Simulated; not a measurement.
# Neighbours in Ag₃PO₄, shell by shell

Ag₃PO₄, cubic, space group P4̄3n (No. 218); a = 5.977 Å. Cell and atoms were relaxed with PBEsol.

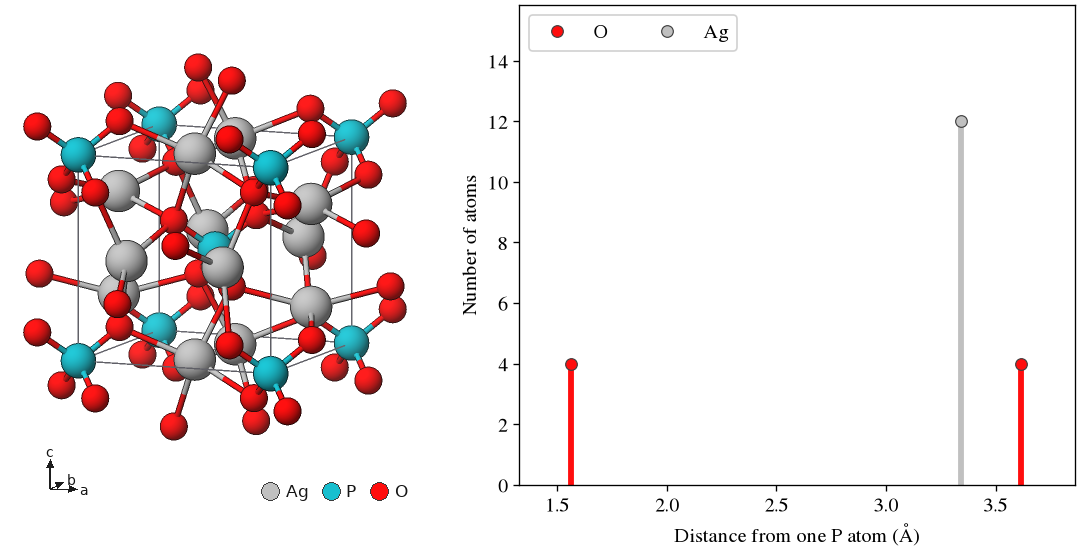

Counting outward from one P, the atoms come in shells: 4 O at 1.56 Å, 12 Ag at 3.34 Å and 4 O at 3.61 Å. These are the distances at which a pair distribution function of the crystal peaks.

```
distance (Å)  element  atoms
       1.561        O      4
       3.341       Ag     12
       3.615        O      4
```

Cost of the run (cell relaxation, PBEsol, Ag3PO4, 16 atoms, k-mesh 6×6×6, cutoff 420 eV): 56 s of wall time on 8 threads of Arm Neoverse V1, shared host.
